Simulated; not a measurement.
# AgBr: how the Seebeck coefficient falls with doping

AgBr, cubic, space group Fm3̄m (No. 225), with a = 5.584 Å. The bands were computed in the unnamed code with PBE and spin–orbit coupling on 18 × 18 × 18 k-points. The curves assume rigid bands and one relaxation time τ for all carriers. The cell was relaxed with LDA.

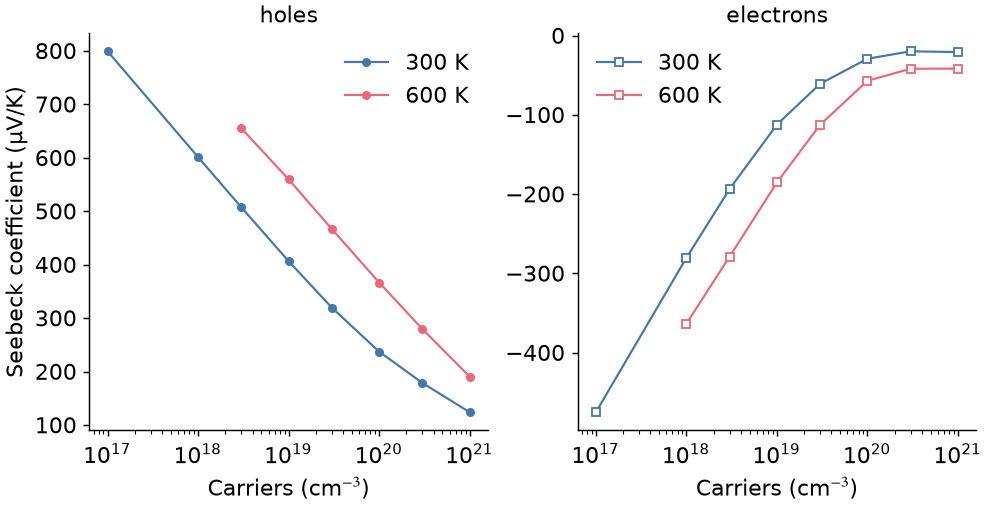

At 300 K and 10²⁰ carriers per cm³, S is 237 µV/K for holes and −29 µV/K for electrons. The larger value goes with the band edge that holds more states: the density-of-states masses at 300 K are 1.6 m_e for holes and 0.19 m_e for electrons, all valleys counted. Between 10¹⁸ and 10¹⁹ cm⁻³ |S| of holes falls by 195 µV/K, close to (k_B/e) ln 10 = 198 µV/K, the step per tenfold doping when carriers are few enough for Boltzmann statistics. From 10²⁰ to 10²¹ cm⁻³ |S| of holes falls by only 113 µV/K; at the heavier doping the Fermi level lies 0.13 eV inside the band. Heating from 300 to 600 K raises |S| at every doping shown. Hot, lightly doped points are missing where electrons and holes conduct together: their S depends on the gap, and PBE tends to make it too small.

Wall times in the study that this comes from, which may hold more runs than are used here (unnamed code, PBE, spin-orbit, AgBr, 2 atoms, k-mesh 10×10×10, cutoff 420 eV), all on 2 threads of Arm Neoverse V2, shared host:

| run | dense mesh | wall time |
| --- | --- | --- |
| SCF | – | 5.6 s |
| SCF, dense-mesh levels and bands, from a saved state | 18×18×18 | 34 s |
| SCF and states at listed k-points, from a saved state | – | 26 s |
